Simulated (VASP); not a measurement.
**BaZrO3: structure and properties in VASP**

What structure and properties does PBE + D3(BJ) give BaZrO3, and how near are they to the measured ones? The steps: relaxing cell and atoms (PBE + D3(BJ)), second relaxation, density, ELF and potential (PBE + D3(BJ)), band structure (PBE + D3(BJ)), total and projected DOS (PBE + D3(BJ)), zone-centre phonons (PBE + D3(BJ)), field gradients at the nuclei (PBE + D3(BJ)), optical spectrum (PBE + D3(BJ)) and a single point (PBE + D3(BJ)), changed input. The start is a cell from a database of measured crystal structures.

Program: VASP 6.6.1. Level of theory: PBE with D3(BJ); plane waves and PAW (Ba_sv, Zr_sv, O). Results are calculated unless marked as measured.

Experimental background.

For BaZrO3, cubic perovskite (undoped submicron crystals from molten salt synthesis), “Excitation-Dependent Photoluminescence of BaZrO3:Eu3+ Crystals” (2022, pmc:9457899) gives, by XRD Rietveld refinement: lattice constant a (a, undoped) 4.1947 ± 0.0002 Å [submicron molten-salt powder; measurement temperature not stated].

**1. Set-up**

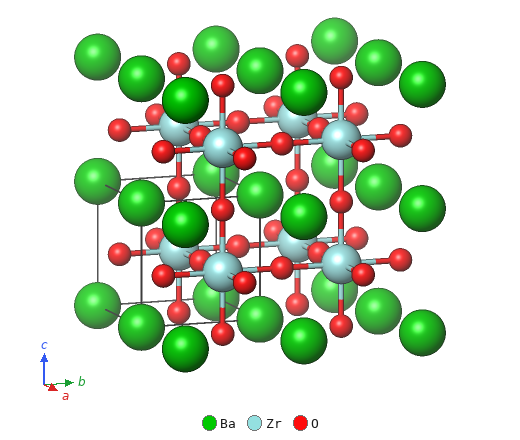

The starting structure, seen slightly off an axis (barium green, zirconium light teal, oxygen red). 2×2×2 cells are drawn. Some periodic images of atoms are drawn too.

Coordinates:

```xyz
5
Lattice="4.1913 0.0000 0.0000 0.0000 4.1913 0.0000 0.0000 0.0000 4.1913" Properties=species:S:1:pos:R:3 pbc="T T T"
Ba    0.0000    0.0000    0.0000
Zr    2.0957    2.0957    2.0957
O     0.0000    2.0957    2.0957
O     2.0957    0.0000    2.0957
O     2.0957    2.0957    0.0000
```

**2. Relaxing cell and atoms (PBE + D3(BJ))**

Properties are meant for the cell that this level of theory prefers, so cell and atoms are relaxed first (ISIF = 3) until forces and stress are small; EDIFFG sets the threshold. PBE, the usual starting point, adds the gradient of the density. A dispersion term adds the long-range attraction that semilocal functionals lack. D3 with Becke-Johnson damping keeps a finite attraction at short range.

INCAR reads:

```
SYSTEM = BaZrO3
PREC = Accurate
ENCUT = 520
EDIFF = 1E-06
NELM = 100
ISMEAR = 0
SIGMA = 0.05
LREAL = .FALSE.
ALGO = Normal
GGA = PE
IVDW = 12
NBANDS = 26
LASPH = .TRUE.
LORBIT = 11
LWAVE = .FALSE.
LCHARG = .FALSE.
KPAR = 4
IBRION = 2
NSW = 60
ISIF = 3
EDIFFG = -0.01
```

POSCAR reads:

```
BaZrO3
1.0
    4.1913400000      0.0000000000      0.0000000000
    0.0000000000      4.1913400000      0.0000000000
    0.0000000000      0.0000000000      4.1913400000
Ba Zr O
1 1 3
Direct
    0.0000000000      0.0000000000      0.0000000000
    0.5000000000      0.5000000000      0.5000000000
    0.0000000000      0.5000000000      0.5000000000
    0.5000000000      0.0000000000      0.5000000000
    0.5000000000      0.5000000000      0.0000000000
```

KPOINTS reads:

```
Automatic mesh
0
Gamma
5 5 5
0 0 0
```

Potentials, in the order of the species: Ba_sv, Zr_sv and O (PBE family, release 64).

Command:

```
$ mpirun -np 4 vasp_std
```

Log:

```text
[banner, memory and clock lines left out]
running    4 mpi-ranks, on    1 nodes
 distrk:  each k-point on    1 cores,    4 groups
 distr:  one band on    1 cores,    1 groups

 POSCAR found type information on POSCAR BaZrO
 POSCAR found :  3 types and       5 ions
 LDA part: xc-table for (Slater+PW92), standard interpolation
 POSCAR, INCAR and KPOINTS ok, starting setup
 FFT: planning ... GRIDC
 FFT: planning ... GRID_SOFT
 FFT: planning ... GRID
 WAVECAR not read
 entering main loop
       N       E                     dE             d eps       ncg     rms          rms(c)
DAV:   1     0.310767019275E+03    0.31077E+03   -0.22312E+04   520   0.152E+03
DAV:   2    -0.287797850985E+02   -0.33955E+03   -0.33124E+03   654   0.368E+02
DAV:   3    -0.487433645963E+02   -0.19964E+02   -0.19922E+02   828   0.856E+01
DAV:   4    -0.492504721770E+02   -0.50711E+00   -0.50668E+00   728   0.111E+01
DAV:   5    -0.492590397406E+02   -0.85676E-02   -0.85671E-02   740   0.112E+00    0.289E+01
DAV:   6    -0.417514032436E+02    0.75076E+01   -0.41302E+01   594   0.413E+01    0.128E+01
DAV:   7    -0.417012903483E+02    0.50113E-01   -0.29854E+00   740   0.985E+00    0.785E+00
DAV:   8    -0.416868435541E+02    0.14447E-01   -0.34333E-01   642   0.464E+00    0.706E-01
DAV:   9    -0.416833035187E+02    0.35400E-02   -0.58056E-02   740   0.142E+00    0.503E-01
DAV:  10    -0.416851764047E+02   -0.18729E-02   -0.15424E-02   708   0.108E+00    0.266E-01
DAV:  11    -0.416847713805E+02    0.40502E-03   -0.21539E-03   662   0.400E-01    0.376E-02
DAV:  12    -0.416848249064E+02   -0.53526E-04   -0.17058E-04   630   0.960E-02    0.313E-02
DAV:  13    -0.416848249044E+02    0.19686E-08   -0.22135E-05   778   0.293E-02    0.521E-03
DAV:  14    -0.416848250737E+02   -0.16927E-06   -0.21035E-06   560   0.115E-02
   1 F= -.42913984E+02 E0= -.42913984E+02  d E =-.429140E+02
 curvature:   0.00 expect dE= 0.000E+00 dE for cont linesearch  0.000E+00
 trial: gam= 0.00000 g(F)=  0.000E+00 g(S)=  0.342E-01 ort = 0.000E+00 (trialstep = 0.100E+01)
 search vector abs. value=  0.342E-01
 bond charge predicted
       N       E                     dE             d eps       ncg     rms          rms(c)
DAV:   1    -0.419511664878E+02   -0.26634E+00   -0.71778E+00   554   0.214E+01    0.493E+00
DAV:   2    -0.417632557649E+02    0.18791E+00   -0.87082E-01   592   0.574E+00    0.186E+00
DAV:   3    -0.417224986168E+02    0.40757E-01   -0.11417E-01   672   0.249E+00    0.495E-01
DAV:   4    -0.417193761999E+02    0.31224E-02   -0.42112E-02   802   0.103E+00    0.380E-01
DAV:   5    -0.417205127651E+02   -0.11366E-02   -0.14554E-03   692   0.231E-01    0.211E-01
DAV:   6    -0.417214740596E+02   -0.96129E-03   -0.26022E-03   818   0.259E-01    0.336E-02
DAV:   7    -0.417214984216E+02   -0.24362E-04   -0.14471E-04   670   0.687E-02    0.257E-02
DAV:   8    -0.417215032870E+02   -0.48654E-05   -0.44242E-05   670   0.452E-02    0.706E-03
DAV:   9    -0.417215034805E+02   -0.19350E-06   -0.27262E-06   558   0.966E-03
   2 F= -.42912039E+02 E0= -.42912039E+02  d E =0.194503E-02
 trial-energy change:    0.001945  1 .order    0.001608   -0.034205    0.037420
 step:   0.4705(harm=  0.4776)  dis= 0.00000  next Energy=   -42.921995 (dE=-0.801E-02)
 bond charge predicted
       N       E                     dE             d eps       ncg     rms          rms(c)
DAV:   1    -0.417767843882E+02   -0.55281E-01   -0.20312E+00   554   0.113E+01    0.265E+00
DAV:   2    -0.417222247909E+02    0.54560E-01   -0.24120E-01   572   0.304E+00    0.972E-01
DAV:   3    -0.417112395349E+02    0.10985E-01   -0.32053E-02   708   0.134E+00    0.246E-01
DAV:   4    -0.417105042055E+02    0.73533E-03   -0.94506E-03   834   0.486E-01    0.206E-01
DAV:   5    -0.417108753444E+02   -0.37114E-03   -0.42521E-04   786   0.116E-01    0.103E-01
DAV:   6    -0.417111465015E+02   -0.27116E-03   -0.58095E-04   802   0.118E-01    0.199E-02
DAV:   7    -0.417111645050E+02   -0.18003E-04   -0.36655E-05   718   0.353E-02    0.948E-03
DAV:   8    -0.417111689895E+02   -0.44845E-05   -0.10089E-05   616   0.193E-02    0.250E-03
DAV:   9    -0.417111690110E+02   -0.21425E-07   -0.52326E-07   300   0.464E-03
   3 F= -.42921925E+02 E0= -.42921925E+02  d E =-.794172E-02
 curvature:  -0.24 expect dE=-0.101E-11 dE for cont linesearch -0.101E-11
 trial: gam= 0.00000 g(F)=  0.262E-65 g(S)=  0.422E-11 ort =-0.380E-06 (trialstep = 0.894E+00)
 search vector abs. value=  0.104E-09
 reached required accuracy - stopping structural energy minimisation
```

The job ended after 40 s (4 MPI ranks of AMD EPYC 7R13 (Zen 3), shared host; peak memory 0.71 GiB; 2.6 min of CPU time).

The logs omit lines about the potential files and the build; timing stands in the text.

Parts of OUTCAR (step 2):

```text
ion  position               nearest neighbor table
   1  0.000  0.000  0.000-   3 2.96   4 2.96   5 2.96   3 2.96   4 2.96   3 2.96   5 2.96   3 2.96
                             4 2.96   5 2.96   4 2.96   5 2.96   2 3.63   2 3.63   2 3.63   2 3.63
   2  0.500  0.500  0.500-   3 2.10   4 2.10   5 2.10   5 2.10   4 2.10   3 2.10   1 3.63   1 3.63
                             1 3.63   1 3.63   1 3.63   1 3.63   1 3.63   1 3.63
   3  0.000  0.500  0.500-   2 2.10   2 2.10   1 2.96   1 2.96   1 2.96   1 2.96
   4  0.500  0.000  0.500-   2 2.10   2 2.10   1 2.96   1 2.96   1 2.96   1 2.96
   5  0.500  0.500  0.000-   2 2.10   2 2.10   1 2.96   1 2.96   1 2.96   1 2.96

  LATTYP: Found a simple cubic cell.
 ALAT       =     4.1913400000

 Subroutine GETGRP returns: Found 48 space group operations
 (whereof 48 operations were pure point group operations)

The static configuration has the point symmetry O_h .

 Found     10 irreducible k-points:

   k-points           NKPTS =     10   k-points in BZ     NKDIM =     10   number of bands    NBANDS=     26

   dimension x,y,z NGX =    32 NGY =   32 NGZ =   32
   dimension x,y,z NGXF=    64 NGYF=   64 NGZF=   64

   ENCUT  =  520.0 eV  38.22 Ry    6.18 a.u.   7.79  7.79  7.79*2*pi/ulx,y,z

   NELECT =      40.0000    total number of electrons

 k-points in reciprocal lattice and weights: Automatic mesh
   0.00000000  0.00000000  0.00000000       0.008
   0.20000000  0.00000000  0.00000000       0.048
   0.40000000  0.00000000  0.00000000       0.048
   0.20000000  0.20000000  0.00000000       0.096
   0.40000000  0.20000000  0.00000000       0.192
   0.40000000  0.40000000  0.00000000       0.096
   0.20000000  0.20000000  0.20000000       0.064
   0.40000000  0.20000000  0.20000000       0.192
   0.40000000  0.40000000  0.20000000       0.192
   0.40000000  0.40000000  0.40000000       0.064

 Edisp (eV)   -1.19054

 average (electrostatic) potential at core
       1 -33.7397       2 -78.3502       3 -69.4396       4 -69.4396       5 -69.4396

 E-fermi :   3.8659

 k-point     1 :       0.0000    0.0000    0.0000
  band No.  band energies     occupation
    ...
     16       2.7212      2.00000
     17       2.7212      2.00000
     18       3.4444      2.00000
     19       3.4444      2.00000
     20       3.4444      2.00000
     21       6.8406      0.00000
     22       6.8406      0.00000
     23       6.8406      0.00000
     24       8.3200      0.00000
     25       8.3200      0.00000
    ...

 k-point     2 :       0.2000    0.0000    0.0000
  band No.  band energies     occupation
    ...
     16       2.3957      2.00000
     17       2.4592      2.00000
     18       2.6385      2.00000
     19       3.3318      2.00000
     20       3.3318      2.00000
     21       6.9725      0.00000
     22       7.6559      0.00000
     23       7.6559      0.00000
     24       8.9029      0.00000
     25       8.9363      0.00000
    ...

 k-point     3 :       0.4000    0.0000    0.0000
  band No.  band energies     occupation
    ...
     16       2.0227      2.00000
     17       2.0227      2.00000
     18       2.0985      2.00000
     19       3.2239      2.00000
     20       3.2239      2.00000
     21       7.2233      0.00000
     22       9.0258      0.00000
     23       9.0258      0.00000
     24       9.8807      0.00000
     25      10.0735      0.00000
    ...

 Edisp (eV)   -1.21076

  Total      -0.00001    -0.00001    -0.00001    -0.00000    -0.00000     0.00000
  in kB      -0.00026    -0.00026    -0.00026    -0.00000    -0.00000     0.00000
  external pressure =       -0.00 kB  Pullay stress =        0.00 kB

  energy-cutoff  :      520.00
  volume of cell :       74.73
      direct lattice vectors                 reciprocal lattice vectors
     4.212024184  0.000000000  0.000000000     0.237415541 -0.000000000 -0.000000000
     0.000000000  4.212024184  0.000000000    -0.000000000  0.237415541 -0.000000000
     0.000000000  0.000000000  4.212024184    -0.000000000 -0.000000000  0.237415541

 POSITION                                       TOTAL-FORCE (eV/Angst)
 -----------------------------------------------------------------------------------
      0.00000      0.00000      0.00000         0.000000     -0.000000      0.000000
      2.10601      2.10601      2.10601        -0.000000      0.000000      0.000000
      0.00000      2.10601      2.10601        -0.000000      0.000000      0.000000
      2.10601      0.00000      2.10601         0.000000      0.000000      0.000000
      2.10601      2.10601      0.00000         0.000000     -0.000000      0.000000
 -----------------------------------------------------------------------------------
    total drift:                                0.000000     -0.000000     -0.000000

  FREE ENERGIE OF THE ION-ELECTRON SYSTEM (eV)
  ---------------------------------------------------
  free  energy   TOTEN  =       -42.9219252806 eV

  energy  without entropy=      -42.9219252806  energy(sigma->0) =      -42.92192528

 reached required accuracy - stopping structural energy minimisation

 total charge
# of ion       s       p       d       tot
------------------------------------------
    1        2.001   5.633   0.263   7.896
    2        2.196   6.081   1.411   9.688
    3        1.561   3.480   0.000   5.041
    4        1.561   3.480   0.000   5.041
    5        1.561   3.480   0.000   5.041
--------------------------------------------------
tot          8.880  22.154   1.674  32.708

[... 3 further parts left out ...]
```

The gap is read on the k-mesh alone, so it is an upper bound where the band edges lie off the mesh. Harder data sets than Ba_sv exist (the GW ones), and pressures, volumes and forces can shift noticeably with them. The run keeps the 48 symmetry operations of its start, so it cannot find a distortion of lower symmetry.

Step by step:

| step | energy less that of the first step (eV) | largest force (eV/Å) | pressure (GPa) | volume (Å³) |
| --- | --- | --- | --- | --- |
| 1 | 0.0000 | 0.0000 | 2.37 | 73.63 |
| 2 | 0.0019 | 0.0000 | -2.51 | 75.97 |
| 3 | -0.0079 | 0.0000 | 0.00 | 74.73 |

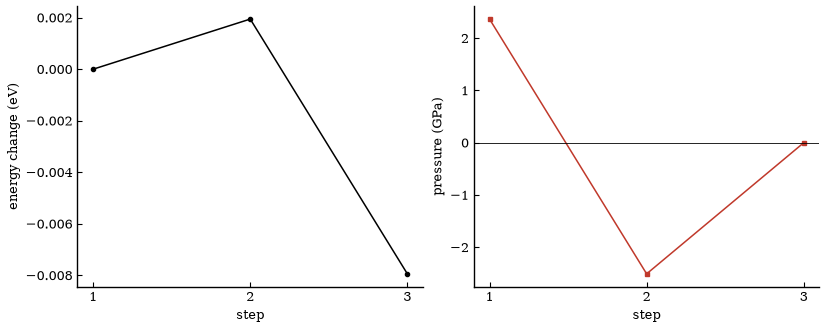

Energy and pressure along the relaxation.

| conventional cell, symmetrised | before | after | change |
| --- | --- | --- | --- |
| a (Å) | 4.191 | 4.212 | +0.5 % |
| b (Å) | 4.191 | 4.212 | +0.5 % |
| c (Å) | 4.191 | 4.212 | +0.5 % |
| volume (Å³/atom) | 14.73 | 14.95 | +1.5 % |

The relaxed structure:

```cif
data_structure
_symmetry_space_group_name_H-M 'P 1'
_symmetry_Int_Tables_number 1
_cell_length_a 4.2120
_cell_length_b 4.2120
_cell_length_c 4.2120
_cell_angle_alpha 90.000
_cell_angle_beta 90.000
_cell_angle_gamma 90.000
_cell_volume 74.73
loop_
_atom_site_label
_atom_site_type_symbol
_atom_site_fract_x
_atom_site_fract_y
_atom_site_fract_z
_atom_site_occupancy
Ba1 Ba 0.00000 0.00000 0.00000 1
Zr2 Zr 0.50000 0.50000 0.50000 1
O3 O 0.00000 0.50000 0.50000 1
O4 O 0.50000 0.00000 0.50000 1
O5 O 0.50000 0.50000 0.00000 1
```

A gap read on the k-mesh alone can miss the band edges.

Numbers from this step:

| Property | Result |
| --- | --- |
| electrons | 40 |
| bands | 26 |
| irreducible k-points | 10 |
| symmetry operations | 48 |
| free energy (TOTEN) | -42.92 eV |
| Fermi energy | 3.866 eV |
| pressure | -2.60e-5 GPa |
| metallic | no |
| valence top at k | 0.4, 0.4, 0.4 |
| conduction bottom at k | 0, 0, 0 |
| least direct gap at k | 0, 0, 0 |
| SCF cycles over all ionic steps | 32 |
| gap on the k-mesh | 3.258 eV |
| least direct gap on the k-mesh | 3.396 eV |

It ends with forces that vanish by symmetry and a pressure of 0.00 GPa. The volume lies +1.5 % from that of the database's start.

**3. Second relaxation**

The basis stayed that of the start cell while the cell moved. A rerun from the cell reached resets it; the error of the finite cutoff stays.

INCAR is that of step 2.

Changes to POSCAR since step 2:

```diff
@@ -2,5 +2,5 @@
 1.0
-    4.1913400000      0.0000000000      0.0000000000
-    0.0000000000      4.1913400000      0.0000000000
-    0.0000000000      0.0000000000      4.1913400000
+    4.2120241836      0.0000000000      0.0000000000
+    0.0000000000      4.2120241836      0.0000000000
+    0.0000000000      0.0000000000      4.2120241836
 Ba Zr O
```

KPOINTS is that of step 2.

Command:

```
$ mpirun -np 4 vasp_std
```

Log:

```text
[... set-up lines as in an earlier step ...]
 entering main loop
       N       E                     dE             d eps       ncg     rms          rms(c)
DAV:   1     0.323141012708E+03    0.32314E+03   -0.22020E+04   520   0.151E+03
DAV:   2    -0.270923329562E+02   -0.35023E+03   -0.34168E+03   654   0.375E+02
DAV:   3    -0.487938861950E+02   -0.21702E+02   -0.21636E+02   824   0.883E+01
DAV:   4    -0.493138309661E+02   -0.51994E+00   -0.51937E+00   698   0.114E+01
DAV:   5    -0.493280993791E+02   -0.14268E-01   -0.14267E-01   774   0.132E+00    0.281E+01
DAV:   6    -0.417976185434E+02    0.75305E+01   -0.42036E+01   596   0.410E+01    0.124E+01
DAV:   7    -0.417304873656E+02    0.67131E-01   -0.30545E+00   716   0.995E+00    0.759E+00
DAV:   8    -0.417135692040E+02    0.16918E-01   -0.35035E-01   644   0.465E+00    0.697E-01
DAV:   9    -0.417107354188E+02    0.28338E-02   -0.54414E-02   764   0.138E+00    0.509E-01
DAV:  10    -0.417126910655E+02   -0.19556E-02   -0.15351E-02   712   0.107E+00    0.270E-01
DAV:  11    -0.417122742240E+02    0.41684E-03   -0.22194E-03   658   0.402E-01    0.382E-02
DAV:  12    -0.417123313841E+02   -0.57160E-04   -0.17648E-04   642   0.970E-02    0.297E-02
DAV:  13    -0.417123306937E+02    0.69035E-06   -0.23956E-05   766   0.308E-02    0.526E-03
DAV:  14    -0.417123310257E+02   -0.33193E-06   -0.27445E-06   574   0.129E-02
   1 F= -.42923087E+02 E0= -.42923087E+02  d E =-.429231E+02
 curvature:   0.00 expect dE= 0.000E+00 dE for cont linesearch  0.000E+00
 trial: gam= 0.00000 g(F)=  0.000E+00 g(S)=  0.157E-06 ort = 0.000E+00 (trialstep = 0.100E+01)
 search vector abs. value=  0.158E-06
 reached required accuracy - stopping structural energy minimisation
```

It took 17 s on 4 MPI ranks; peak memory 0.68 GiB; 65 s of CPU time.

OUTCAR, selected parts (step 3):

```text
  LATTYP: Found a simple cubic cell.
 ALAT       =     4.2120241836

The static configuration has the point symmetry O_h .

 Found     10 irreducible k-points:

   ENCUT  =  520.0 eV  38.22 Ry    6.18 a.u.   7.83  7.83  7.83*2*pi/ulx,y,z

   NELECT =      40.0000    total number of electrons

 E-fermi :   3.8638

 k-point     1 :       0.0000    0.0000    0.0000
  band No.  band energies     occupation
    ...
     16       2.7214      2.00000
     17       2.7214      2.00000
     18       3.4446      2.00000
     19       3.4446      2.00000
     20       3.4446      2.00000
     21       6.8405      0.00000
     22       6.8405      0.00000
     23       6.8405      0.00000
     24       8.3197      0.00000
     25       8.3197      0.00000
    ...

 k-point     2 :       0.2000    0.0000    0.0000
  band No.  band energies     occupation
    ...
     16       2.3959      2.00000
     17       2.4593      2.00000
     18       2.6387      2.00000
     19       3.3320      2.00000
     20       3.3320      2.00000
     21       6.9725      0.00000
     22       7.6558      0.00000
     23       7.6558      0.00000
     24       8.9027      0.00000
     25       8.9360      0.00000
    ...

 Edisp (eV)   -1.21076

  Total      -0.00233    -0.00233    -0.00233    -0.00000     0.00000     0.00000
  in kB      -0.05000    -0.05000    -0.05000    -0.00000     0.00000     0.00000
  external pressure =       -0.05 kB  Pullay stress =        0.00 kB

  energy-cutoff  :      520.00
  volume of cell :       74.73
      direct lattice vectors                 reciprocal lattice vectors
     4.212024184  0.000000000  0.000000000     0.237415541  0.000000000  0.000000000
     0.000000000  4.212024184  0.000000000     0.000000000  0.237415541  0.000000000
     0.000000000  0.000000000  4.212024184     0.000000000  0.000000000  0.237415541

 POSITION                                       TOTAL-FORCE (eV/Angst)
 -----------------------------------------------------------------------------------
      0.00000      0.00000      0.00000         0.000000      0.000000      0.000000
      2.10601      2.10601      2.10601         0.000000      0.000000      0.000000
      0.00000      2.10601      2.10601         0.000000      0.000000      0.000000
      2.10601      0.00000      2.10601         0.000000      0.000000      0.000000
      2.10601      2.10601      0.00000         0.000000      0.000000      0.000000
 -----------------------------------------------------------------------------------
    total drift:                                0.000000     -0.000000     -0.000000

  FREE ENERGIE OF THE ION-ELECTRON SYSTEM (eV)
  ---------------------------------------------------
  free  energy   TOTEN  =       -42.9230872953 eV

  energy  without entropy=      -42.9230872953  energy(sigma->0) =      -42.92308730

 total charge
# of ion       s       p       d       tot
------------------------------------------
    1        2.001   5.633   0.263   7.896
    2        2.196   6.082   1.411   9.689
    3        1.561   3.480   0.000   5.041
    4        1.561   3.480   0.000   5.041
    5        1.561   3.480   0.000   5.041
--------------------------------------------------
tot          8.879  22.154   1.674  32.707

[... 5 parts as in an earlier step ...]

[... 6 further parts left out ...]
```

CONTCAR:

```
BaZrO3
   1.00000000000000
     4.2120241835999996    0.0000000000000000    0.0000000000000000
     0.0000000000000000    4.2120241835999996    0.0000000000000000
     0.0000000000000000    0.0000000000000000    4.2120241835999996
  Ba              Zr              O
     1     1     3
Direct
     0.0000000000000000    0.0000000000000000    0.0000000000000000
     0.5000000000000000    0.5000000000000000    0.5000000000000000
     0.0000000000000000    0.5000000000000000    0.5000000000000000
     0.5000000000000000    0.0000000000000000    0.5000000000000000
     0.5000000000000000    0.5000000000000000    0.0000000000000000
```

Little changed from the start: no atom moved by 0.005 Å and no cell edge by 0.1 %.

Numbers from this step:

```
Fermi energy                    : 3.864 eV
pressure                        : -0.005 GPa
SCF cycles over all ionic steps : 14
```

It ends with forces that vanish by symmetry and a pressure of -0.01 GPa. The volume moved by under 0.01 %: the run met its threshold at the first step.

[end of part 1 of 4]

[Lines on the potential files, build, host, timing and source positions are cut from VASP's logs without a mark.]

[Logs are printed without paths, hosts, clocks, repeated set-up lines and the standing remarks that a program may print on its own settings, such as how far it seeks lower states.]

[Hosts, paths, dates, database ids (printed as entryN), source tags and the programs' standing remarks are cut or masked in the printed files.]

[A measured line is paired with the nearest computed mode of its activity, which favours agreement.]

[In band tables of VASP the shares of atoms and orbitals are scaled to a sum of 1 inside the atoms' spheres.]
